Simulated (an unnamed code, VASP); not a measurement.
**KF (Carobbiite) in two plane-wave programs**

One calculation is typed for both programs; each brings its own data sets and cutoff. How far apart do they land?

Method: plane waves, with VASP 6.6.1 beside it; single point at PBE, in the unnamed code.

### 1. Starting point

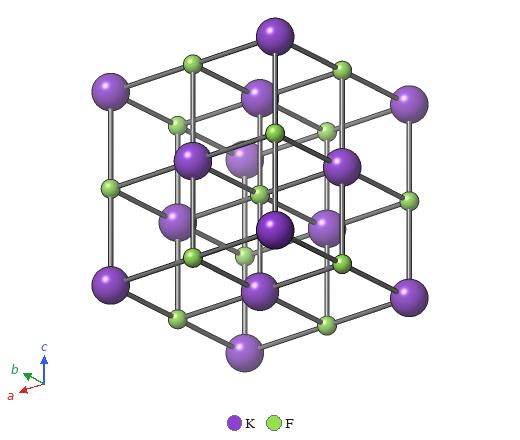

The cell as given, from a free direction (potassium purple, fluorine green). This picture shows the conventional cell, with its axes. Some periodic images of atoms are drawn too.

Coordinates:

```xyz
2
Lattice="0.0000 2.6719 2.6719 2.6719 0.0000 2.6719 2.6719 2.6719 0.0000" Properties=species:S:1:pos:R:3 pbc="T T T"
K     0.0000    0.0000    0.0000
F     2.6719    2.6719    2.6719
```

### 2. VASP: single point, PBE

With cell and atoms fixed, the geometry can't cause a difference; cores, projectors, grids and the points listed under the comparison can.

Lines of VASP's logs that name or quote its potential files are left out.

Input file INCAR:

```
SYSTEM = KF
PREC = Accurate
ENCUT = 520
EDIFF = 1E-07
NELM = 100
ISMEAR = 0
SIGMA = 0.01
LREAL = .FALSE.
ALGO = Normal
GGA = PE
NBANDS = 14
LORBIT = 11
LWAVE = .FALSE.
LCHARG = .FALSE.
KPAR = 2
```

Input file POSCAR:

```
KF
1.0
    0.0000000000      2.6718500000      2.6718500000
    2.6718500000      0.0000000000      2.6718500000
    2.6718500000      2.6718500000      0.0000000000
K F
1 1
Direct
    0.0000000000      0.0000000000      0.0000000000
    0.5000000000      0.5000000000      0.5000000000
```

Input file KPOINTS:

```
Automatic mesh
0
Gamma
6 6 6
0 0 0
```

Potentials, in the order of the species: K_sv and F (PBE family, release 64).

Launch:

```sh
$ mpirun -np 2 vasp_std
```

Numbers of over 12 decimals in the logs are rounded to 6 here.

The program printed:

```text
[banner, memory and clock lines left out]
running    2 mpi-ranks, on    1 nodes
 distrk:  each k-point on    1 cores,    2 groups
 distr:  one band on    1 cores,    1 groups

 POSCAR found type information on POSCAR K F
 POSCAR found :  2 types and       2 ions
 LDA part: xc-table for (Slater+PW92), standard interpolation
 POSCAR, INCAR and KPOINTS ok, starting setup
 FFT: planning ... GRIDC
 FFT: planning ... GRID_SOFT
 FFT: planning ... GRID
 WAVECAR not read
 entering main loop
       N       E                     dE             d eps       ncg     rms          rms(c)
DAV:   1     0.108700049061E+03    0.10870E+03   -0.83476E+03   448   0.111E+03
DAV:   2    -0.507229800302E+01   -0.11377E+03   -0.10499E+03   586   0.301E+02
DAV:   3    -0.942570932687E+01   -0.43534E+01   -0.43341E+01   564   0.524E+01
DAV:   4    -0.955259113800E+01   -0.12688E+00   -0.12687E+00   634   0.797E+00
DAV:   5    -0.955350350597E+01   -0.91237E-03   -0.91236E-03   552   0.794E-01    0.633E+00
DAV:   6    -0.831989711927E+01    0.12336E+01   -0.37441E+00   484   0.158E+01    0.394E+00
DAV:   7    -0.829130908688E+01    0.28588E-01   -0.79096E-02   542   0.241E+00    0.228E+00
DAV:   8    -0.828790399077E+01    0.34051E-02   -0.54066E-02   502   0.241E+00    0.207E-01
DAV:   9    -0.828939953032E+01   -0.14955E-02   -0.49689E-03   544   0.584E-01    0.120E-01
DAV:  10    -0.828986641442E+01   -0.46688E-03   -0.56999E-04   516   0.207E-01    0.605E-02
DAV:  11    -0.829002149510E+01   -0.15508E-03   -0.17330E-04   460   0.105E-01    0.185E-02
DAV:  12    -0.829001529717E+01    0.61979E-05   -0.25562E-05   574   0.445E-02    0.475E-03
DAV:  13    -0.829001550442E+01   -0.20725E-06   -0.39565E-06   460   0.176E-02    0.265E-03
DAV:  14    -0.829001549956E+01    0.48626E-08   -0.22398E-07   556   0.504E-03
   1 F= -.82900155E+01 E0= -.82900155E+01  d E =-.456023E-38
```

Parts of OUTCAR (step 2):

```text
ion  position               nearest neighbor table
   1  0.000  0.000  0.000-   2 2.67   2 2.67   2 2.67   2 2.67   2 2.67   2 2.67
   2  0.500  0.500  0.500-   1 2.67   1 2.67   1 2.67   1 2.67   1 2.67   1 2.67

  LATTYP: Found a face centered cubic cell.
 ALAT       =     5.3437000000

 Subroutine GETGRP returns: Found 48 space group operations
 (whereof 48 operations were pure point group operations)

The static configuration has the point symmetry O_h .

 Found     16 irreducible k-points:

   k-points           NKPTS =     16   k-points in BZ     NKDIM =     16   number of bands    NBANDS=     14

   dimension x,y,z NGX =    28 NGY =   28 NGZ =   28
   dimension x,y,z NGXF=    56 NGYF=   56 NGZF=   56

   ENCUT  =  520.0 eV  38.22 Ry    6.18 a.u.   7.03  7.03  7.03*2*pi/ulx,y,z

   NELECT =      16.0000    total number of electrons

 k-points in reciprocal lattice and weights: Automatic mesh
   0.00000000  0.00000000  0.00000000       0.005
   0.16666667  0.00000000  0.00000000       0.037
   0.33333333  0.00000000  0.00000000       0.037
   0.50000000  0.00000000  0.00000000       0.019
   0.16666667  0.16666667  0.00000000       0.028
   0.33333333  0.16666667  0.00000000       0.111
   0.50000000  0.16666667  0.00000000       0.111
  -0.33333333  0.16666667  0.00000000       0.111
  -0.16666667  0.16666667  0.00000000       0.056
[...]
-0.33333333  0.33333333  0.16666667       0.111
  -0.33333333  0.50000000  0.16666667       0.056

 average (electrostatic) potential at core
       1 -36.0909       2 -77.9501

 E-fermi :  -2.7158

 k-point     1 :       0.0000    0.0000    0.0000
  band No.  band energies     occupation
    ...
      4     -12.1924      2.00000
      5     -12.1924      2.00000
      6      -2.8046      2.00000
      7      -2.8046      2.00000
      8      -2.8046      2.00000
      9       3.3612      0.00000
     10       7.8747      0.00000
     11       7.8747      0.00000
     12       7.8747      0.00000
     13       9.5466      0.00000
    ...

 k-point     2 :       0.1667    0.0000    0.0000
  band No.  band energies     occupation
    ...
      4     -12.2018      2.00000
      5     -12.2018      2.00000
      6      -3.0369      2.00000
      7      -2.8940      2.00000
      8      -2.8940      2.00000
      9       4.1042      0.00000
     10       7.4935      0.00000
     11       8.2354      0.00000
     12       8.2354      0.00000
     13       9.8034      0.00000
    ...

 k-point     3 :       0.3333    0.0000    0.0000
  band No.  band energies     occupation
    ...
      4     -12.2201      2.00000
      5     -12.2201      2.00000
      6      -3.4266      2.00000
      7      -3.0672      2.00000
      8      -3.0672      2.00000
      9       5.6574      0.00000
     10       7.2796      0.00000
     11       8.9554      0.00000
     12       8.9554      0.00000
     13      10.6309      0.00000
    ...

  Total        0.3377308      0.3377308      0.3377308     -0.0000000      0.0000000     -0.0000000
  in kB       14.1845347     14.1845347     14.1845347     -0.0000000      0.0000000     -0.0000000
  external PRESSURE =      14.1845347 kB  Pullay stress =       0.0000000 kB

  energy-cutoff  :      520.00
  volume of cell :       38.15
      direct lattice vectors                 reciprocal lattice vectors
     0.000000000  2.671850000  2.671850000    -0.187136254  0.187136254  0.187136254
     2.671850000  0.000000000  2.671850000     0.187136254 -0.187136254  0.187136254
     2.671850000  2.671850000  0.000000000     0.187136254  0.187136254 -0.187136254

 POSITION                                       TOTAL-FORCE (eV/Angst)
 -----------------------------------------------------------------------------------
      0.00000      0.00000      0.00000         0.000000     -0.000000     -0.000000
      2.67185      2.67185      2.67185        -0.000000      0.000000      0.000000
 -----------------------------------------------------------------------------------
    total drift:                                0.000000      0.000000      0.000000

  FREE ENERGIE OF THE ION-ELECTRON SYSTEM (eV)
  ---------------------------------------------------
  free  energy   TOTEN  =        -8.2900154996 eV

  energy  without entropy=       -8.2900154996  energy(sigma->0) =       -8.29001550

 total charge
# of ion       s       p       d       tot
------------------------------------------
    1        1.958   5.593   0.033   7.584
    2        1.731   4.353   0.000   6.084
--------------------------------------------------
tot          3.689   9.946   0.033  13.668

[... 3 further parts left out ...]
```

The run ends at a pressure of 1.42 GPa.

### 3. The unnamed code: single point, PBE

The unnamed code runs on its default PAW (the set named soft_2) files.

The same cell, functional, mesh and smearing now go to the unnamed code, which takes its cutoff from its data sets.

Input file input.yaml:

```yaml
crystal:
  lattice:
    - [0.0, 2.67185, 2.67185]
    - [2.67185, 0.0, 2.67185]
    - [2.67185, 2.67185, 0.0]
  atoms:
    - { symbol: K, position: [0.0, 0.0, 0.0] }
    - { symbol: F, position: [0.5, 0.5, 0.5] }
hamiltonian:
  xc: pbe
  pseudopotentials: { kind: paw }
kpoints:
  mp_grid: { grid: [6, 6, 6] }
scf:
  occupations: { method: gaussian, width: 0.01 }
  n_extra_bands: 4
output:
  forces: true
  stress: true
  eigenvalues: true
```

Launch:

```sh
$ dft run input.yaml --threads 2 --pin off --max-ram 4608MiB --backend cpu --events-out ev --progress --plain --runs-dir out
```

The program printed:

```text
scf.n_extra_bands = 4 over 8 filled bands (N_el = 16.0): the run solves 12 bands
Engine: dft, aarch64-unknown-linux-gnu
Pseudopotentials: kind: paw
Pseudopotential: K, paw, valence charge 9, recommended cutoff 420 eV (normal), K.paw
Pseudopotential: F, paw, valence charge 7, recommended cutoff 420 eV (normal), F.paw
Functional definition: PBE
  parameter kappa = 0.804
  parameter beta = 0.066725
  exchange = pbe_x(kappa = kappa, mu = beta*pi^2/3)
  correlation = pbe_c(beta = beta)
Crystal: 2 atoms, lattice volume = 38.148 Å³
Basis set: ecut = 420 eV, 725 PW (Γ), exchange–correlation on 54×54×54 points (8 copies of the dense FFT grid, shifted against one another)
Bands: 12, of which v1, the nominal top of the filled ones, is band 8 counted from 1 (7 counted from 0)
Symmetry: 48 space group operations
Space group: Fm-3m (ITA 225), of the structure as read, at distance tolerance 3.4e-5 Å
k-points: 16 of 216
Non-local potential: K, projectors of the file, l = 0: 3, l = 1: 2, l = 2: 2
Non-local potential: F, projectors of the file, l = 0: 2, l = 1: 2, l = 2: 1
PAW form: soft (Blöchl's): semilocal exchange-correlation on the pseudo side does not see the compensation charge
PAW one-centre angular grid: K, 110 points (default); XC on 64 Gauss nodes
PAW one-centre angular grid: F, 110 points (default); XC on 64 Gauss nodes
Initial density: superposition of atomic densities (neutral atoms: chi_scale 0, normalization atom), corrected by the library's trained network
Initial wavefunctions: pseudopotential atomic-orbital guess
Functional: x = pbe(κ = 0.804, μ = 0.219515), c = pbe(β = 0.066725)
SCF iter   1: F=—  HF=-2348.796118 eV  |F-HF|=—  |Δ(HF+E_count)|=         —  Δρ=6.44e-4  dr2=7.26e-5  ethr=1.77e-3  ⟨swp⟩=6.0  Hψ=1247  notcnv=0
preconditioner: auto → none  [insulator: Δε(μ)=6.179 eV  Ē_g=17.604 eV  σ=0.010 eV  W_gap=1.00  n_scr=14 (ndim 8)  ℏωp=22.5 eV  f_vac=0.122  D(μ)=0.00/eV (n_scr^D=0)  ε∞_Penn≈2.6]
SCF iter   2: F=—  HF=-2348.796082 eV  |F-HF|=—  |Δ(HF+E_count)|=   3.55e-5  Δρ=9.95e-4  dr2=2.88e-4  ethr=4.53e-7  ⟨swp⟩=2.4  Hψ=521  notcnv=0
SCF iter   3: F=—  HF=-2348.796035 eV  |F-HF|=—  |Δ(HF+E_count)|=   4.70e-5  Δρ=4.09e-4  dr2=5.47e-5  ethr=4.53e-7  ⟨swp⟩=2.0  Hψ=319  notcnv=0
SCF iter   4: F=—  HF=-2348.796061 eV  |F-HF|=—  |Δ(HF+E_count)|=   2.55e-5  Δρ=2.04e-4  dr2=1.07e-5  ethr=3.42e-7  ⟨swp⟩=2.0  Hψ=347  notcnv=0
SCF iter   5: F=—  HF=-2348.796062 eV  |F-HF|=—  |Δ(HF+E_count)|=   1.16e-6  Δρ=1.42e-4  dr2=5.61e-6  ethr=6.71e-8  ⟨swp⟩=1.0  Hψ=192  notcnv=0
SCF iter   6: F=—  HF=-2348.796061 eV  |F-HF|=—  |Δ(HF+E_count)|=   9.66e-7  Δρ=7.15e-5  dr2=1.49e-6  ethr=3.51e-8  ⟨swp⟩=1.0  Hψ=192  notcnv=0
SCF iter   7: F=-2348.796060 eV  HF=-2348.796060 eV  |F-HF|=2.93e-8  |Δ(HF+E_count)|=   3.55e-7  Δρ=1.08e-5  dr2=3.47e-8  ethr=6.25e-10  ⟨swp⟩=3.0  Hψ=705  notcnv=0
SCF 1 converged in 7 iterations: F = -2348.796060 eV  dr2 = 3.47e-8
  greatest PAW one-centre occupation: 0.988 electrons in one spin orbital (limit 2), on the K atom at site 0 (counted from 0), in its partial waves of l = 0
SCF converged after 7 iterations
Free energy (F): -2348.796060 eV
Harris-Foulkes:  -2348.796060 eV  (|F-HF|=2.93e-8)
Internal energy: -2348.796060 eV  (E = F + TS)
E sigma→0 (E₀):  -2348.796060 eV
Fermi energy:    4.552145 eV
--- Per-component energies (eV) ---
  E_band       = -125.163380
  E_kinetic    = 462.340392
  E_local      = -1111.070712  (includes V_loc(G=0)·N_el)
  E_nonlocal   = 85.954197
  E_hartree    = 400.710056
  E_xc         = -216.471917
  E_vxc        = -269.093073  (∫ρ·V_xc dr)
  E_paw        = -982.198204  (= ΣΔE_a)
  E_vpaw       = -94.711530  (= ΣTr[D̂ρ^β])
  E_aug_tail   = 0.002067  (compensation charges beyond the density's cutoff)
  E_ewald      = -988.061939
  E_smearing   = -0.000000  (= −TS)
  E_closure    = 0.000000  (closes the sum)
  Σ components = -2348.796060   (vs F -2348.796060, Δ=0.00e0)
--- Forces (eV/Å), atoms counted from 1 ---
  atom   1  K     -0.00000000     0.00000000     0.00000000
  atom   2  F      0.00000000    -0.00000000     0.00000000
  max |Σ_I F_I| component: 4.69e-29 eV/Å
--- Stress (GPa, compression-positive) ---
        1.380333       0.000000       0.000000
        0.000000       1.380333      -0.000000
        0.000000       0.000000       1.380333
  P = ⅓ Tr σ = 1.3803 GPa (13.803 kbar)
--- Band table (eV; the first three rows and the last of 16) ---
  k-point 0: bands = [... 4 lower, -7.9124, 1.4613, 1.4613, 1.4613, 7.6430, 12.1368, 12.1368, 12.1368]
  k-point 1: bands = [... 4 lower, -7.9217, 1.2296, 1.3715, 1.3715, 8.3847, 11.7593, 12.4903, 12.4903]
  k-point 2: bands = [... 4 lower, -7.9400, 0.8412, 1.1979, 1.1979, 9.9348, 11.5483, 13.1931, 13.1931]
  k-point 15: bands = [... 4 lower, -8.0310, 1.1429, 1.2689, 1.3429, 10.4143, 12.0808, 12.4002, 14.8955]
```

Elapsed: 0.38 s, on 2 threads of Arm Neoverse V2, shared host; peak memory 0.26 GiB.

Reading the cycles: dr2 is the Hartree energy of the density residual (eV), the measure of convergence; HF is the Harris–Foulkes estimate of the energy, which meets the free energy F at convergence.

The run ends at a pressure of 1.38 GPa.

### 4. Differences

Known differences besides the PAW data sets themselves: the cutoff is 420 eV in the unnamed code and 520 eV in VASP; VASP leaves aspherical gradient terms in its spheres out (LASPH is not set), the unnamed code keeps them. Total energies have different zeros and are not compared.

Both answers:

```csv
quantity,unnamed code,VASP,difference
pressure (GPa),1.38,1.42,-0.04
gap on the k mesh (eV),6.182,6.166,+0.016
```

The unnamed code's pressure holds a Pulay correction of 0.30 GPa; VASP's holds none.

### 5. Outcome

| Property | Result |
| --- | --- |
| difference in gap on the k mesh (single point, PBE) | 0.016 eV |

What this shows: The difference in gap on the k mesh is 0.016 eV (single point, PBE), within the 0.08 eV picked in this series as the mark of a large difference. How closely two codes agree says nothing of how well the functional describes the real material.

[Lines on the potential files, build, host, timing and source positions are cut from VASP's logs without a mark.]

[Logs are printed without paths, hosts, clocks, repeated set-up lines and the standing remarks that a program may print on its own settings, such as how far it seeks lower states.]

[Hosts, paths, dates, database ids (printed as entryN), source tags and the programs' standing remarks are cut or masked in the printed files.]
